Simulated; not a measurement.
# Na2W4O13 (P-1): the host for defect calculations, part 2 of 4

Aim: the runs on the perfect crystal Na2W4O13 (P-1) that a defect calculation needs first.

Plane-wave PAW DFT, LDA; relaxation of the host's cell and atoms; PAW set soft_1 (the session's first sound run).

So far: Set-up; Host cell relaxation.

**3. Dielectric tensors of the host**

The response to a uniform electric field gives the electronic dielectric tensor.

This step: plane-wave PAW DFPT, PBEsol; dielectric tensors, Born charges and zone-centre modes of the host; PAW set soft_1.

Input file eps/input.yaml:

```yaml
crystal:
  lattice:
    - [3.8052708228, -0.0004031573, 0.0061330909]
    - [-0.0592736405, 8.2103038243, 0.0514398417]
    - [-1.8703239681, -0.7811570503, 8.0372517042]
  atoms:
    - { symbol: Na, position: [0.7075632724, 0.683722259, 0.4236094478] }
    - { symbol: Na, position: [0.2924367276, 0.316277741, 0.5763905522] }
    - { symbol: W, position: [0.957682545, 0.6346648601, 0.8236638129] }
    - { symbol: W, position: [0.042317455, 0.3653351399, 0.1763361871] }
    - { symbol: W, position: [0.8567082694, 0.0273784555, 0.8025775284] }
    - { symbol: W, position: [0.1432917306, 0.9726215445, 0.1974224716] }
    - { symbol: O, position: [0.9971205955, 0.8450861935, 0.9934489807] }
    - { symbol: O, position: [0.608638157, 0.9866224379, 0.1870884003] }
    - { symbol: O, position: [0.4366564581, 0.6458699148, 0.8410781605] }
    - { symbol: O, position: [0.5633435419, 0.3541300852, 0.1589218395] }
    - { symbol: O, position: [0.0, 0.5, 0.0] }
    - { symbol: O, position: [0.8352291036, 0.4930302142, 0.6497791789] }
    - { symbol: O, position: [0.1647708964, 0.5069697858, 0.3502208211] }
    - { symbol: O, position: [0.8219124282, 0.1630689889, 0.6509010478] }
    - { symbol: O, position: [0.1545439568, 0.1846848214, 0.3129255616] }
    - { symbol: O, position: [0.391361843, 0.0133775621, 0.8129115997] }
    - { symbol: O, position: [0.0028794045, 0.1549138065, 0.0065510193] }
    - { symbol: O, position: [0.1780875718, 0.8369310111, 0.3490989522] }
    - { symbol: O, position: [0.8454560432, 0.8153151786, 0.6870744384] }
basis:
  ecutwfc: 420
hamiltonian:
  xc: pbesol
  pseudopotentials: { kind: paw, paw: { folder: soft_1 }, xc_functional: pbe }
kpoints:
  mp_grid: { grid: [7, 3, 3] }
scf:
  occupations: { method: fixed }
  max_iter: 100
phonons:
  method: dfpt
  dielectric: true
  rigid_motions: translations
```

Command:

```bash
$ dft run input.yaml --threads 4 --pin off --max-ram 15073MiB --backend cpu --events-out ev --progress --plain --runs-dir out
```

Numbers of over 12 decimals in the logs are rounded to 6 here.

What it wrote:

```text
[...]
Crystal: 19 atoms, lattice volume = 251.350 Å³
Basis set: ecut = 420 eV, 4923 PW (Γ), exchange–correlation on 54×120×120 points (8 copies of the dense FFT grid, shifted against one another)
Bands: 95, of which v1, the nominal top of the filled ones, is band 76 counted from 1 (75 counted from 0)
Symmetry: 2 space group operations
k-points: 32 of 63 (irreducible under 1 space group operation, time reversal used)
[...]
SCF iter   1: F=—  HF=-51293.330766 eV  |F-HF|=—  |Δ(HF+E_count)|=         —  Δρ=1.16e-1  dr2=4.82e1  ethr=3.10e-3  ⟨swp⟩=4.2  Hψ=9348  notcnv=0  defer=477
[...]
SCF iter  19: F=-51281.699056 eV  HF=-51281.699056 eV  |F-HF|=1.46e-11  |Δ(HF+E_count)|=  1.46e-11  Δρ=7.25e-8  dr2=1.29e-11  ethr=1.00e-12  ⟨swp⟩=5.5  Hψ=11863  notcnv=0
SCF 1 converged in 19 iterations: F = -51281.699056 eV  dr2 = 1.29e-11
[...]
NSCF: frozen V_eff on 7 k-points
[...]
DFPT response loops at q = (0, 0, 0) (fractional): preconditioner auto → none (the input reference at scf.mixing.eps_inf says where Resta's filter doesn't serve); β = 0.50; Anderson in place of MSR1
DFPT response loops at Γ: preconditioner auto → none (the input reference at scf.mixing.eps_inf says where Resta's filter doesn't serve); β = 0.50; Broyden in place of MSR1
── the response to a field inside a basis, on 8×4×4 k-points: an SCF that follows is theirs, and a resumed run solves both again ──
Bands: 77, of which v1, the nominal top of the filled ones, is band 76 counted from 1 (75 counted from 0)
k-points: 64 of 128
[...]
Eigensolver: Dense (64 Hₖ)
SCF iter   1: F=—  HF=-51281.369275 eV  |F-HF|=—  |Δ(HF+E_count)|=         —  Δρ=3.57e-4  dr2=1.23e-4  ethr=1.00e-1
[...]
SCF iter   6: F=-51281.369301 eV  HF=-51281.369301 eV  |F-HF|=9.18e-9  |Δ(HF+E_count)|=   2.00e-8  Δρ=2.23e-6  dr2=1.55e-8  ethr=1.49e-10
SCF 1 converged in 6 iterations: F = -51281.369301 eV  dr2 = 1.55e-8
[...]
SCF converged after 19 iterations
Free energy (F): -51281.699056 eV
[...]
Internal energy: -51281.699056 eV  (E = F + TS)
E sigma→0 (E₀):  -51281.699056 eV
Fermi energy:    5.910277 eV
[...]
--- Band table (eV; the first three rows and the last of 32) ---
[...]
[... further k-points left out ...]
--- Phonons (Γ-DFPT): 30 representative perturbations + reference (Σ response iterations 183) ---
  k mesh reduced under 1 symmetry operation, with k and −k counted as one. Each operation leaves every solved perturbation unchanged. A smaller set is not considered because the run solves the response to a homogeneous field
  ASR residual: 6.900e-5 → 0.000e0 eV/Å²; symmetrization residual: 8.662e-6 eV/Å²
  ASR residual per site (eV/Å²): 6.39e-5 6.39e-5 8.24e-6 8.24e-6 1.81e-5 1.81e-5 8.63e-6 2.92e-5 1.47e-5 1.47e-5 7.64e-6 6.90e-5 6.90e-5 1.35e-5 4.02e-5 2.92e-5 8.63e-6 1.35e-5 4.02e-5
  Γ frequencies (cm⁻¹): 0.00 0.00 0.00 65.31 71.77 73.22 76.89 78.84 106.60 128.11 138.39 143.55 152.29 156.94 165.79 176.47 180.88 196.05 209.71 216.40 220.74 226.50 253.68 256.60 257.43 264.66 270.68 276.85 286.58 294.84 300.47 310.76 315.15 321.94 323.24 [...]
  ε∞ (high-frequency dielectric tensor):
        5.309277     0.075901     0.030141
        0.075901     4.493404    -0.070555
        0.030141    -0.070555     3.580586
  ε⁰ (static dielectric tensor: ions relaxed, cell fixed):
       22.113013     0.858552     0.215422
        0.858552    19.515307    -1.640503
        0.215422    -1.640503     8.037612
  ε⁰ − ε∞ (ionic part):
       16.803735     0.782651     0.185281
        0.782651    15.021903    -1.569947
        0.185281    -1.569947     4.457025
  softest optical mode at Γ: 65.31 cm⁻¹; the repairs (sum rule, projections) moved no ω² at Γ by more than (3.16 cm⁻¹)²
  Born effective charges Z* (e; rows j = field, columns β = displacement):
    site 0:
         1.06615   -0.01243    0.00486
        -0.00817    1.31309    0.03584
         0.00638   -0.05972    1.66627
    site 1:
         1.06615   -0.01243    0.00486
        -0.00817    1.31309    0.03584
         0.00638   -0.05972    1.66627
    site 2:
         9.02747    0.27438    0.45257
         0.26110    8.06350   -1.67040
         0.19936   -0.11583    5.05443
    site 3:
         9.02747    0.27438    0.45257
         0.26110    8.06350   -1.67040
         0.19936   -0.11583    5.05443
    site 4:
         8.87988    0.23398   -0.24368
         0.22359    5.36284    1.40905
        -0.06523   -0.19621    4.26442
    site 5:
         8.87988    0.23398   -0.24368
         0.22359    5.36284    1.40905
        -0.06523   -0.19621    4.26442
    site 6:
        -1.35467   -0.16650   -0.16453
         0.02516   -2.63846   -1.73866
        -0.09741   -0.86737   -2.68775
    site 7:
        -6.55025   -0.13213    0.09263
        -0.19377   -0.87730   -0.30907
         0.05499   -0.01078   -0.62493
    site 8:
        -6.69121   -0.07812   -0.21152
        -0.16470   -1.26659    0.25359
        -0.18308    0.04115   -0.65366
    site 9:
        -6.69121   -0.07812   -0.21152
        -0.16470   -1.26659    0.25359
        -0.18308    0.04115   -0.65366
    site 10:
        -1.37958   -0.19094    0.27102
[...]
site 11:
[...]
site 12:
[...]
site 13:
[...]
site 14:
[...]
site 15:
[...]
site 16:
[...]
site 17:
[...]
site 18:
[...]
Z* charge neutrality: 1.703e-2 e pre-enforcement
  solved inside a basis spanned on kpoints, on 8×4×4 k-points, taken by the longest dipole's decay: ε∞ is read to err by 3.2e-2, Z* by 8.6e-2 e (field_mesh: kpoints solves on kpoints); Z* is corrected for what the basis lacks
  optical modes at Γ without the LO–TO term, one row a degenerate level:
      ω (cm⁻¹)  modes    IR ((D/Å)²/amu)
[...]
optical modes at Γ + LO–TO along q̂ = [1.0000, 0.0000, 0.0000]:
      ω (cm⁻¹)  modes    IR ((D/Å)²/amu)
[...]
optical modes at Γ + LO–TO along q̂ = [0.0000, 1.0000, 0.0000]:
      ω (cm⁻¹)  modes    IR ((D/Å)²/amu)
[...]
optical modes at Γ + LO–TO along q̂ = [0.0000, 0.0000, 1.0000]:
      ω (cm⁻¹)  modes    IR ((D/Å)²/amu)
[...]
680.94      1             0.0000
        717.97      1             0.0000
        718.38      1            97.0332
        728.70      1             0.0000
        730.04      1           124.0143
        813.09      1             3.2376
        814.26      1             0.0000
        893.37      1            35.4986
        928.37      1             0.0000
        966.12      1            47.3371
        966.36      1             0.0000
        977.68      1            13.3231
```

Wall time 24 min (4 threads of Arm Neoverse V1, shared host); peak memory 7.8 GiB.

Electronic dielectric tensor:

```
 5.31  0.08  0.03
 0.08  4.49 -0.07
 0.03 -0.07  3.58
```

Static dielectric tensor:

```
22.11  0.86  0.22
 0.86 19.52 -1.64
 0.22 -1.64  8.04
```

The principal values of the electronic dielectric tensor are 3.57, 4.49 and 5.32. The principal values of the static dielectric tensor are 7.80, 19.49 and 22.38.

**4. Primitive cell on a dense mesh**

A dense mesh gives the host's converged energy, against which the supercell's sampling is tested.

This step: plane-wave PAW DFT, LDA; single point of the host's primitive cell on a dense mesh; PAW set soft_1.

dense/input.yaml, as its differences from eps/input.yaml of step 3:

```diff
@@ -27,13 +27,10 @@
   ecutwfc: 420
+  xc_grid: 2
 hamiltonian:
-  xc: pbesol
+  xc: lda
   pseudopotentials: { kind: paw, paw: { folder: soft_1 }, xc_functional: pbe }
 kpoints:
-  mp_grid: { grid: [7, 3, 3] }
+  mp_grid: { grid: [7, 4, 4] }
 scf:
-  occupations: { method: fixed }
-  max_iter: 100
-phonons:
-  method: dfpt
-  dielectric: true
-  rigid_motions: translations
+  occupations: { method: fermi_dirac, width: 0.01 }
+  max_iter: 80
```

What it wrote:

```text
[...]
Crystal: 19 atoms, lattice volume = 251.350 Å³
Basis set: ecut = 420 eV, 4923 PW (Γ), exchange–correlation on 54×120×120 points (8 copies of the dense FFT grid, shifted against one another)
Bands: 95, of which v1, the nominal top of the filled ones, is band 76 counted from 1 (75 counted from 0)
Symmetry: 2 space group operations
[...]
k-points: 58 of 112
[...]
SCF iter   1: F=—  HF=-50695.076629 eV  |F-HF|=—  |Δ(HF+E_count)|=         —  Δρ=1.15e-1  dr2=4.77e1  ethr=3.10e-3  ⟨swp⟩=6.0  Hψ=18680  notcnv=0  defer=461
[...]
SCF iter  13: F=-50683.069482 eV  HF=-50683.069482 eV  |F-HF|=1.28e-7  |Δ(HF+E_count)|=   6.49e-8  Δρ=8.33e-6  dr2=1.69e-7  ethr=1.65e-10  ⟨swp⟩=1.0  Hψ=13118  notcnv=0
SCF 1 converged in 13 iterations: F = -50683.069482 eV  dr2 = 1.69e-7
[...]
SCF converged after 13 iterations
Free energy (F): -50683.069482 eV
[...]
Internal energy: -50683.069482 eV  (E = F + TS)
E sigma→0 (E₀):  -50683.069482 eV
Fermi energy:    6.506871 eV
[...]
```

It took 28 s on 4 threads; peak memory 1.4 GiB.

**5. Self-consistent run**

This step: plane-wave PAW DFT, LDA; single point of the defect-free supercell, a test of its k-points; PAW set soft_1.

System of this step: Na2W4O13 (P-1). The cell holds 38 atoms: 4 Na, 8 W and 26 O. Cell: a = 7.611 Å, b = 8.211 Å, c = 8.289 Å, α = 95.0°, β = 102.9°, γ = 90.4°.

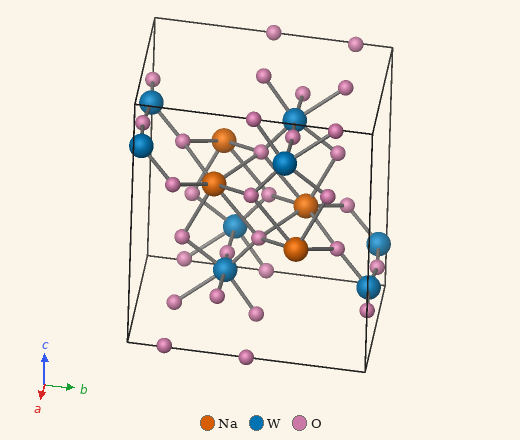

The cell of this step (sodium orange, tungsten blue, oxygen pink). Bonds to atoms that aren't drawn are left out. Some periodic images of atoms are drawn too.

Input file pristine.sampling/input.yaml:

```yaml
crystal:
  lattice:
    - [7.6105416455, -0.0008063145, 0.0122661818]
    - [-0.0592736405, 8.2103038243, 0.0514398417]
    - [-1.8703239681, -0.7811570503, 8.0372517042]
  atoms:
    - { symbol: Na, position: [0.3537816362, 0.683722259, 0.4236094478] }
    - { symbol: Na, position: [0.1462183638, 0.316277741, 0.5763905522] }
    - { symbol: W, position: [0.4788412725, 0.6346648601, 0.8236638129] }
    - { symbol: W, position: [0.0211587275, 0.3653351399, 0.1763361871] }
    - { symbol: W, position: [0.4283541347, 0.0273784555, 0.8025775284] }
    - { symbol: W, position: [0.0716458653, 0.9726215445, 0.1974224716] }
    - { symbol: O, position: [0.4985602978, 0.8450861935, 0.9934489807] }
    - { symbol: O, position: [0.3043190785, 0.9866224379, 0.1870884003] }
    - { symbol: O, position: [0.218328229, 0.6458699148, 0.8410781605] }
    - { symbol: O, position: [0.281671771, 0.3541300852, 0.1589218395] }
    - { symbol: O, position: [0.0, 0.5, 0.0] }
    - { symbol: O, position: [0.4176145518, 0.4930302142, 0.6497791789] }
    - { symbol: O, position: [0.0823854482, 0.5069697858, 0.3502208211] }
    - { symbol: O, position: [0.4109562141, 0.1630689889, 0.6509010478] }
    - { symbol: O, position: [0.0772719784, 0.1846848214, 0.3129255616] }
    - { symbol: O, position: [0.1956809215, 0.0133775621, 0.8129115997] }
    - { symbol: O, position: [0.0014397022, 0.1549138065, 0.0065510193] }
    - { symbol: O, position: [0.0890437859, 0.8369310111, 0.3490989522] }
    - { symbol: O, position: [0.4227280216, 0.8153151786, 0.6870744384] }
    - { symbol: Na, position: [0.8537816362, 0.683722259, 0.4236094478] }
    - { symbol: Na, position: [0.6462183638, 0.316277741, 0.5763905522] }
    - { symbol: W, position: [0.9788412725, 0.6346648601, 0.8236638129] }
    - { symbol: W, position: [0.5211587275, 0.3653351399, 0.1763361871] }
    - { symbol: W, position: [0.9283541347, 0.0273784555, 0.8025775284] }
    - { symbol: W, position: [0.5716458653, 0.9726215445, 0.1974224716] }
    - { symbol: O, position: [0.9985602978, 0.8450861935, 0.9934489807] }
    - { symbol: O, position: [0.8043190785, 0.9866224379, 0.1870884003] }
    - { symbol: O, position: [0.718328229, 0.6458699148, 0.8410781605] }
    - { symbol: O, position: [0.781671771, 0.3541300852, 0.1589218395] }
    - { symbol: O, position: [0.5, 0.5, 0.0] }
    - { symbol: O, position: [0.9176145518, 0.4930302142, 0.6497791789] }
    - { symbol: O, position: [0.5823854482, 0.5069697858, 0.3502208211] }
    - { symbol: O, position: [0.9109562141, 0.1630689889, 0.6509010478] }
    - { symbol: O, position: [0.5772719784, 0.1846848214, 0.3129255616] }
    - { symbol: O, position: [0.6956809215, 0.0133775621, 0.8129115997] }
    - { symbol: O, position: [0.5014397022, 0.1549138065, 0.0065510193] }
    - { symbol: O, position: [0.5890437859, 0.8369310111, 0.3490989522] }
    - { symbol: O, position: [0.9227280216, 0.8153151786, 0.6870744384] }
basis:
  ecutwfc: 420
  xc_grid: 2
hamiltonian:
  xc: lda
  pseudopotentials: { kind: paw, paw: { folder: soft_1 }, xc_functional: pbe }
kpoints:
  mp_grid: { grid: [1, 1, 1] }
scf:
  occupations: { method: fermi_dirac, width: 0.01 }
  max_iter: 80
```

What it wrote:

```text
[...]
Crystal: 38 atoms, lattice volume = 502.701 Å³
Basis set: ecut = 420 eV, 9833 PW (Γ), exchange–correlation on 108×120×120 points (8 copies of the dense FFT grid, shifted against one another)
Bands: 190, of which v1, the nominal top of the filled ones, is band 152 counted from 1 (151 counted from 0)
Symmetry: 4 space group operations
[...]
k-points: 1
[...]
SCF iter   1: F=—  HF=-101388.746361 eV  |F-HF|=—  |Δ(HF+E_count)|=         —  Δρ=1.16e-1  dr2=9.54e1  ethr=3.10e-3  ⟨swp⟩=6.0  Hψ=645  notcnv=0  defer=20
[...]
SCF iter  13: F=-101364.836626 eV  HF=-101364.836627 eV  |F-HF|=3.57e-7  |Δ(HF+E_count)|=   1.87e-7  Δρ=9.34e-6  dr2=4.48e-7  ethr=1.65e-10  ⟨swp⟩=1.0  Hψ=429  notcnv=0
SCF 1 converged in 13 iterations: F = -101364.836626 eV  dr2 = 4.48e-7
[...]
SCF converged after 13 iterations
Free energy (F): -101364.836626 eV
[...]
Internal energy: -101364.836626 eV  (E = F + TS)
E sigma→0 (E₀):  -101364.836626 eV
Fermi energy:    6.519528 eV
[...]
```

Run time: 2.9 s. Hardware: 4 threads; peak memory 0.56 GiB.

Numbers from this step:

| Property | Result |
| --- | --- |
| energy over dense mesh | 0.03427 eV/atom |

(Continued in part 3 of 4.)

[Logs are printed without paths, hosts, clocks, repeated set-up lines and the standing remarks that a program may print on its own settings, such as how far it seeks lower states.]

[Hosts, paths, dates, database ids (printed as entryN), source tags and the programs' standing remarks are cut or masked in the printed files.]

[Runs of the host that timed out are not shown.]

[For some hosts the program warned that the k-mesh of the response run may be too coarse for force constants and the static dielectric constant; such warnings are not always shown.]
